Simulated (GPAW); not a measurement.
# Optical spectrum of Mg2C3, level by level

Settings are changed, step by step, from a base run on Mg2C3.

Calculated with GPAW 26.7.0; DFT, RPBE, plane-wave PAW (GPAW data sets), scalar-relativistic, RPA, optical limit.

### 1. The starting structure

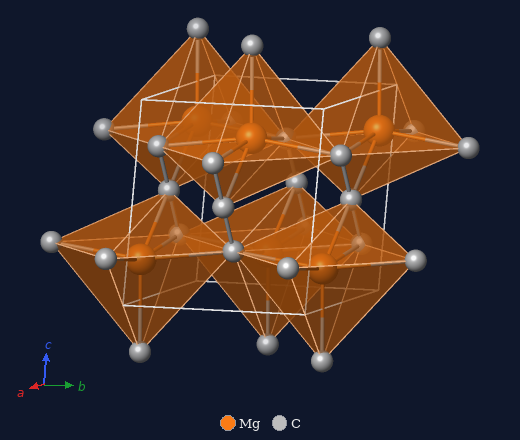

Start, viewed slightly off an axis; magnesium orange, carbon light grey. This picture shows the conventional cell, with its axes. Some periodic images of atoms are drawn too.

### 2. Ground state

The self-consistent density comes first; it also tells whether there is a gap, which decides the occupations and the need for a Drude term.

This step: DFT, RPBE, plane-wave PAW (GPAW data sets), scalar-relativistic, ground state (GPAW 26.7.0).

gs.py

```python
from ase import Atoms
from ase.dft.bandgap import bandgap
from gpaw import GPAW, PW, FermiDirac

atoms = Atoms(['Mg', 'Mg', 'C', 'C', 'C'],
              cell=[[2.41550000, -2.35000000, 0.00000000],
                    [2.41550000, 2.35000000, 0.00000000],
                    [-1.22707000, 0.00000000, 4.83328000]],
              scaled_positions=[[0.19130000, 0.19130000, 0.79890000],
                                [0.80870000, 0.80870000, 0.20110000],
                                [0.50000000, 0.50000000, 0.50000000],
                                [0.70110000, 0.70110000, 0.73850000],
                                [0.29890000, 0.29890000, 0.26150000]],
              pbc=[True, True, True])
atoms.calc = GPAW(mode=PW(500), xc='RPBE', kpts={'size': (7, 7, 5), 'gamma': True},
                  occupations=FermiDirac(0.05), maxiter=150, txt='gs.txt')
print('energy (eV)', atoms.get_potential_energy())
print('Fermi level (eV)', atoms.calc.get_fermi_level())
print('valence electrons', atoms.calc.get_number_of_electrons())
print('gap (eV)', bandgap(atoms.calc, output=None)[0])
print('direct gap (eV)', bandgap(atoms.calc, direct=True, output=None)[0])
atoms.calc.write('gs.gpw')
```

Launch:

```
> OMP_NUM_THREADS=1 python gs.py
```

Numbers of over 12 decimals in the logs are rounded to 6 here.

The log of the run:

```text
__  _  _
 | _ |_)|_||  |
 |__||  | ||/\| - 26.7.0

Versions:
  Python: 3.12.14
  ASE:    3.29.0
  Numpy:  2.5.5
  Scipy:  1.18.1
  Libxc:  7.0.0

Input parameters:
  mode=PW(ecut=500.0),
  kpts=MonkhorstPack(size=(7, 7, 5), gamma=True),
  maxiter=150,
  occupations=Occupations(name='fermi-dirac', width=0.05, fixmagmom=False),
  xc=XC(name='RPBE')

Diagonalizing LCAO Hamiltonian
Converting LCAO to pw mode

       Mg
[...]
|         22 |        15.489 |     0.000 |
|         23 |        16.561 |     0.000 |

Gap: 1.946 eV
Transition (v -> c):
  (s=0, k=10, n=15, [0.14, 0.00, 0.40]) -> (s=0, k=70, n=16, [0.43, 0.43, 0.20])
Direct/indirect transitions are different
Direct gap: 2.633 eV
Transition at: (s=0, k=56, n=15, [0.43, 0.00, 0.40])

--- standard output ---
energy (eV) -28.062637
Fermi level (eV) 7.134334
valence electrons 32.0
gap (eV) 1.946481
direct gap (eV) 2.632970
[key lines of the parts left out:]
Converged in 10 steps
Free energy:     -28.062637
dipole moment: (0.000002, 0.000000, 0.000003)  # |e|*Ang
```

It took 37 s on 1 thread of Arm Neoverse V2, shared host; peak memory 0.2 GiB.

This step gave:

```
energy                 : -28.06 eV
Fermi energy           : 7.134 eV
gap on the k-mesh      : 1.946 eV
direct gap on the mesh : 2.633 eV
electrons              : 32
```

There is a gap, 1.95 eV on this mesh (points off the mesh can give less), so no carriers' term is needed.

### 3. Bands for the response

The response needs many more empty bands than the density does.

This step: DFT, RPBE, plane-wave PAW (GPAW data sets), scalar-relativistic, bands at fixed density (GPAW 26.7.0).

nscf.py

```python
from ase.dft.bandgap import bandgap
from gpaw import GPAW, FermiDirac

calc = GPAW('gs.gpw').fixed_density(kpts={'size': (8, 8, 6), 'gamma': True}, nbands=43, convergence={'bands': 37},
                                    occupations=FermiDirac(0.001), txt='nscf.txt')
print('gap (eV)', bandgap(calc, output=None)[0])
print('direct gap (eV)', bandgap(calc, direct=True, output=None)[0])
print('top band over the Fermi level (eV)', min(calc.get_eigenvalues(kpt=k)[36] for k in range(len(calc.get_ibz_k_points()))) - calc.get_fermi_level())
calc.write('full.gpw', mode='all')
```

Launch:

```
> OMP_NUM_THREADS=1 python nscf.py
```

The log of the run:

```text
Diagonalizing LCAO Hamiltonian
Converting LCAO to pw mode
convergence criteria:
- Maximum integral of absolute [eigenst]ate change: 4e-08 eV^2 / valence electron
maximum number of iterations: 150

SCF iterations
|iter     |      energy | eigst |  dens |
|iter:   1||             | +3.02 |       |
|iter:   2||             | +2.29 |       |
|iter:   3||             | +1.79 |       |
[...]
|iter:  19||             | -6.75 |       |
|iter:  20||             | -7.22 |       |
|iter:  21||             | -7.72c|       |
SCF steps: 21
  __  _  _
 | _ |_)|_||  |
 |__||  | ||/\| - 26.7.0

Versions:
  Python: 3.12.14
  ASE:    3.29.0
  Numpy:  2.5.5
  Scipy:  1.18.1
  Libxc:  7.0.0

Input parameters:
  mode=PW(ecut=500.0),
  convergence={'bands': 37},
  gpts=array([18, 18, 27]),
  kpts=MonkhorstPack(size=(8, 8, 6), gamma=True),
  maxiter=150,
  nbands=43,
  occupations=Occupations(name='fermi-dirac', width=0.001, fixmagmom=False),
  parallel={},
  xc=XC(name='RPBE')

--- standard output ---
gap (eV) 1.756481
direct gap (eV) 2.448635
top band over the Fermi level (eV) 19.860854
```

It took 3.2 min on 1 thread; peak memory 0.3 GiB.

Read-outs, printed or worked out from the files:

| Quantity | Value |
| --- | --- |
| gap on the k-mesh | 1.756 eV |
| direct gap on the mesh | 2.449 eV |

### 4. Dielectric function, RPA

Transitions between filled and empty bands, summed over the zone, give the optical response, so mesh, band count and broadening shape it.

The induced potential is part of this response.

This step: DFT, RPBE, plane-wave PAW (GPAW data sets), scalar-relativistic, RPA, optical limit (GPAW 26.7.0).

df.py

```python
from gpaw.response.df import DielectricFunction

df = DielectricFunction('full.gpw', frequencies={'type': 'nonlinear', 'domega0': 0.03, 'omega2': 8},
                        ecut=50,
                        eta=0.2,
                        nbands=37,
                        txt='df.txt')
for direction in ['x', 'y', 'z']:
    df.get_dielectric_function(xc='RPA', direction=direction, filename=f'df_{direction}.csv')
```

Launch:

```
> OMP_NUM_THREADS=1 python df.py
```

The log of the run:

```text
Using integrator: PointIntegrator
NonLinearFrequencyDescriptor(from 0.000 to 100.485 eV, 541 points)
Nonperiodic BCs:  [False False False]
Using integrator: PointIntegrator
NonLinearFrequencyDescriptor(from 0.000 to 100.485 eV, 541 points)
Nonperiodic BCs:  [False False False]

Calculating chi0 body with:
    Ground state adapter containing:
    Number of spins: 1
    Number of kpoints: 384
    Number of irreducible kpoints: 114
    Number of completely occupied states: 16
    Number of partially occupied states: 16

    Linear response parametrization:
    q_c: [0.0, 0.0, 0.0]
[...]
Calculating chi0 optical extensions with:
    Ground state adapter containing:
    Number of spins: 1
    Number of kpoints: 384
    Number of irreducible kpoints: 114
    Number of completely occupied states: 16
    Number of partially occupied states: 16

    Linear response parametrization:
    Number of frequency points: 541
    Planewave cutoff: 50.0
    Number of bands: 37
    Number of planewaves: 39
    Broadening (eta): 0.2
Integrating chi0 head and wings.

Symmetries of q_c:
    Direct symmetries (Uq -> q): 4
    Indirect symmetries (TUq -> q): 0
In total 4 allowed symmetries.

114 groups of equivalent kpoints. 70.3125% reduction.

Integral kind: spectral function wings
```

Run time: 18 s. Hardware: 1 thread; peak memory 0.25 GiB.

Read-outs, printed or worked out from the files:

```
electronic dielectric constant ε∞, mean over x, y and z (by symmetry where fewer were run) : 6.750
```

Sum at mesh points, not converged in k; values under the direct gap are tails of Lorentzian lines. The Im ε by photon energy; read off at these points:

```csv
photon energy (eV),E ∥ x,E ∥ y,E ∥ z
0.0,0,0,0
1.0,0.105,0.0680,0.211
2.0,0.378,0.228,0.830
3.0,3.46,1.98,8.10
3.6,6.04,4.95,16.0
4.0,6.78,4.87,13.8
4.4,8.24,4.73,11.1
5.0,7.06,3.23,7.48
6.0,3.91,2.06,6.04
7.0,3.56,3.64,5.31
7.7,3.84,4.75,3.96
8.0,4.31,4.58,3.49
9.0,4.59,3.97,2.31
9.3,4.62,3.83,2.21
10.0,4.29,3.69,3.07
11.0,2.63,3.66,2.72
12.0,1.83,3.12,1.85
13.0,1.48,2.51,1.56
14.0,1.28,1.49,1.26
```

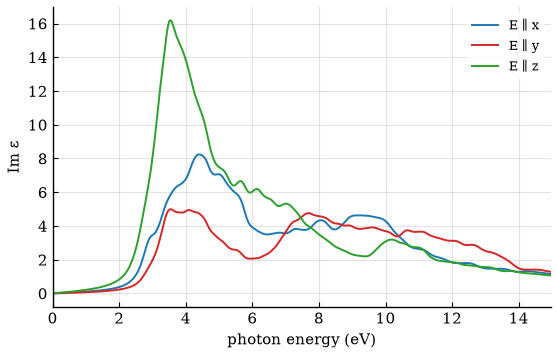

Im ε, plotted against photon energy.

The most distinct maxima of the Im ε (E ∥ x) lie at 4.38 and 9.28 eV, the highest at 4.38 eV. 

### 5. Broadening, 0.3 eV

Only the lines' width or shape changes, not the transitions.

df.py

```python
from gpaw.response.df import DielectricFunction

df = DielectricFunction('full.gpw', frequencies={'type': 'nonlinear', 'domega0': 0.03, 'omega2': 8},
                        ecut=50,
                        eta=0.3,
                        nbands=37,
                        txt='df.txt')
for direction in ['x']:
    df.get_dielectric_function(xc='RPA', direction=direction, filename=f'df_{direction}.csv')
```

Launch:

```
> OMP_NUM_THREADS=1 python df.py
```

The log of the run:

```text
Using integrator: PointIntegrator
NonLinearFrequencyDescriptor(from 0.000 to 100.485 eV, 541 points)
Nonperiodic BCs:  [False False False]
Using integrator: PointIntegrator
NonLinearFrequencyDescriptor(from 0.000 to 100.485 eV, 541 points)
Nonperiodic BCs:  [False False False]

Calculating chi0 body with:
    Ground state adapter containing:
    Number of spins: 1
    Number of kpoints: 384
    Number of irreducible kpoints: 114
    Number of completely occupied states: 16
    Number of partially occupied states: 16

    Linear response parametrization:
    q_c: [0.0, 0.0, 0.0]
[...]
Calculating chi0 optical extensions with:
    Ground state adapter containing:
    Number of spins: 1
    Number of kpoints: 384
    Number of irreducible kpoints: 114
    Number of completely occupied states: 16
    Number of partially occupied states: 16

    Linear response parametrization:
    Number of frequency points: 541
    Planewave cutoff: 50.0
    Number of bands: 37
    Number of planewaves: 39
    Broadening (eta): 0.3
Integrating chi0 head and wings.

Symmetries of q_c:
    Direct symmetries (Uq -> q): 4
    Indirect symmetries (TUq -> q): 0
In total 4 allowed symmetries.

114 groups of equivalent kpoints. 70.3125% reduction.

Integral kind: spectral function wings
```

It took 18 s on 1 thread; peak memory 0.25 GiB.

Numbers from this step:

```
electronic dielectric constant ε∞ along x : 6.278
```

The runs together. Im ε against photon energy; read off at these points:

```csv
photon energy (eV),base run,"broadening, 0.3 eV"
0.0,0,0
1.0,0.105,0.156
2.0,0.378,0.549
3.0,3.46,3.38
4.0,6.78,6.59
4.4,8.24,7.57
5.0,7.06,6.71
6.0,3.91,4.09
7.0,3.56,3.63
8.0,4.31,4.13
9.0,4.59,4.40
9.3,4.62,4.46
10.0,4.29,4.09
11.0,2.63,2.64
12.0,1.83,1.89
13.0,1.48,1.53
14.0,1.28,1.31
```

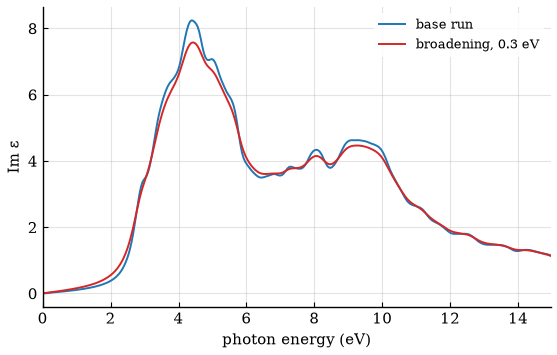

Im ε against photon energy.

ε∞ along x hardly moves (6.290 to 6.278), at about the same cost with the bands' step included (this step alone took 18 s, against 18 s). The two runs hold different numbers of directions, so their times don't compare closely.

### 6. Long-range kernel, α = 0.35 with scissors of 1.5 eV

The long-range kernel −α/q² adds an attraction of electron and hole with one typed parameter; it suits continuum excitons, not bound series.

This step: DFT, RPBE, plane-wave PAW (GPAW data sets), scalar-relativistic, linear-response TDDFT with the long-range kernel, α = 0.35, optical limit (GPAW 26.7.0).

df.py

```python
from gpaw.response.df import DielectricFunction

df = DielectricFunction('full.gpw', frequencies={'type': 'nonlinear', 'domega0': 0.03, 'omega2': 8},
                        ecut=50,
                        eta=0.2,
                        nbands=37,
                        eshift=1.5,
                        txt='df.txt')
for direction in ['x']:
    df.get_dielectric_function(xc='LR0.35', direction=direction, filename=f'df_{direction}.csv')
```

Launch:

```
> OMP_NUM_THREADS=1 python df.py
```

The log of the run:

```text
Using integrator: PointIntegrator
NonLinearFrequencyDescriptor(from 0.000 to 100.485 eV, 541 points)
Nonperiodic BCs:  [False False False]
Using integrator: PointIntegrator
NonLinearFrequencyDescriptor(from 0.000 to 100.485 eV, 541 points)
Nonperiodic BCs:  [False False False]

Calculating chi0 body with:
    Ground state adapter containing:
    Number of spins: 1
    Number of kpoints: 384
    Number of irreducible kpoints: 114
    Number of completely occupied states: 16
    Number of partially occupied states: 16

    Linear response parametrization:
    q_c: [0.0, 0.0, 0.0]
[...]
Calculating chi0 optical extensions with:
    Ground state adapter containing:
    Number of spins: 1
    Number of kpoints: 384
    Number of irreducible kpoints: 114
    Number of completely occupied states: 16
    Number of partially occupied states: 16

    Linear response parametrization:
    Number of frequency points: 541
    Planewave cutoff: 50.0
    Number of bands: 37
    Number of planewaves: 39
    Broadening (eta): 0.2
Integrating chi0 head and wings.

Symmetries of q_c:
    Direct symmetries (Uq -> q): 4
    Indirect symmetries (TUq -> q): 0
In total 4 allowed symmetries.

114 groups of equivalent kpoints. 70.3125% reduction.

Integral kind: spectral function wings
```

It took 18 s on 1 thread; peak memory 0.25 GiB.

Read-outs, printed or worked out from the files:

```
electronic dielectric constant ε∞ along x : 5.782
```

The runs together. Im ε against photon energy; read off at these points:

```csv
photon energy (eV),base run,"long-range kernel, α = 0.35 with scissors of 1.5 eV"
0.0,0,0
1.0,0.105,0.0507
2.0,0.378,0.127
3.0,3.46,0.313
4.0,6.78,1.79
4.4,8.24,5.28
5.0,7.06,8.65
5.8,4.64,10.1
6.0,3.91,9.33
7.0,3.56,5.91
8.0,4.31,3.65
9.0,4.59,3.95
9.3,4.62,4.21
10.0,4.29,3.89
11.0,2.63,4.42
12.0,1.83,2.85
13.0,1.48,1.97
14.0,1.28,1.66
```

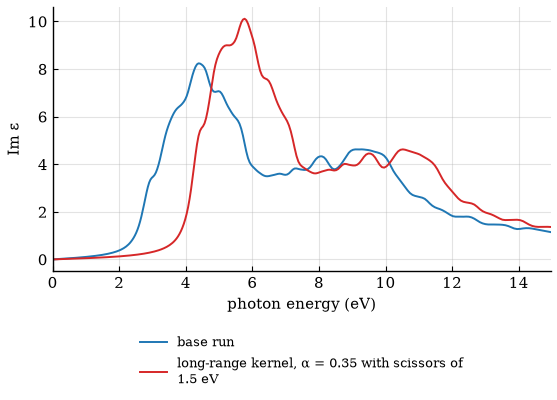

Im ε, plotted against photon energy.

ε∞ along x goes from 6.29 to 5.78, at about the same cost with the bands' step included (this step alone took 18 s, against 18 s). Kernel and scissors change together here, so their effects are mixed. The two runs hold different numbers of directions, so their times don't compare closely.

### 7. One more variant

In this try the input is made faulty on purpose, to show what that does.

This step: DFT, RPBE, plane-wave PAW (GPAW data sets), scalar-relativistic, RPA, optical limit (GPAW 26.7.0).

df.py

```python
from gpaw.response.df import DielectricFunction

df = DielectricFunction('full.gpw', frequencies={'type': 'nonlinear', 'domega0': 0.03, 'omega2': 8},
                        ecut=50,
                        eta=0.2,
                        nbands=97,
                        txt='df.txt')
for direction in ['x']:
    df.get_dielectric_function(xc='RPA', direction=direction, filename=f'df_{direction}.csv')
```

Launch:

```
> OMP_NUM_THREADS=1 python df.py
```

The log of the run:

```text

--- standard output ---
[traceback left out]
AssertionError: (97, 43)
```

Wall time 0.86 s (1 thread); peak memory 0.13 GiB.

The run ended with an error.

The fault put into the input: more bands than the ground-state file holds.

The cure is to go back to the base run's input.

### 8. Bootstrap kernel with scissors of 1 eV

A long-range kernel whose strength is iterated with ε.

This step: DFT, RPBE, plane-wave PAW (GPAW data sets), scalar-relativistic, linear-response TDDFT with the bootstrap kernel, optical limit (GPAW 26.7.0).

df.py

```python
from gpaw.response.df import DielectricFunction

df = DielectricFunction('full.gpw', frequencies={'type': 'nonlinear', 'domega0': 0.03, 'omega2': 8},
                        ecut=50,
                        eta=0.2,
                        nbands=37,
                        eshift=1,
                        txt='df.txt')
for direction in ['x']:
    df.get_dielectric_function(xc='Bootstrap', direction=direction, filename=f'df_{direction}.csv')
```

Launch:

```
> OMP_NUM_THREADS=1 python df.py
```

The log of the run:

```text
Using integrator: PointIntegrator
NonLinearFrequencyDescriptor(from 0.000 to 100.485 eV, 541 points)
Nonperiodic BCs:  [False False False]
Using integrator: PointIntegrator
NonLinearFrequencyDescriptor(from 0.000 to 100.485 eV, 541 points)
Nonperiodic BCs:  [False False False]

Calculating chi0 body with:
    Ground state adapter containing:
    Number of spins: 1
    Number of kpoints: 384
    Number of irreducible kpoints: 114
    Number of completely occupied states: 16
    Number of partially occupied states: 16

    Linear response parametrization:
    q_c: [0.0, 0.0, 0.0]
[...]
Calculating chi0 optical extensions with:
    Ground state adapter containing:
    Number of spins: 1
    Number of kpoints: 384
    Number of irreducible kpoints: 114
    Number of completely occupied states: 16
    Number of partially occupied states: 16

    Linear response parametrization:
    Number of frequency points: 541
    Planewave cutoff: 50.0
    Number of bands: 37
    Number of planewaves: 39
    Broadening (eta): 0.2
Integrating chi0 head and wings.

Symmetries of q_c:
    Direct symmetries (Uq -> q): 4
    Indirect symmetries (TUq -> q): 0
In total 4 allowed symmetries.

114 groups of equivalent kpoints. 70.3125% reduction.

Integral kind: spectral function wings
```

Elapsed: 18 s, on 1 thread; peak memory 0.25 GiB.

Numbers from this step:

- electronic dielectric constant ε∞ along x: 6.203

(Continued in part 2 of 2.)

[Machine, clock and banner lines and Python warnings are left out of the logs.]

[Logs are printed without paths, hosts, clocks, repeated set-up lines and the standing remarks that a program may print on its own settings, such as how far it seeks lower states.]

[Hosts, paths, dates, database ids (printed as entryN), source tags and the programs' standing remarks are cut or masked in the printed files.]
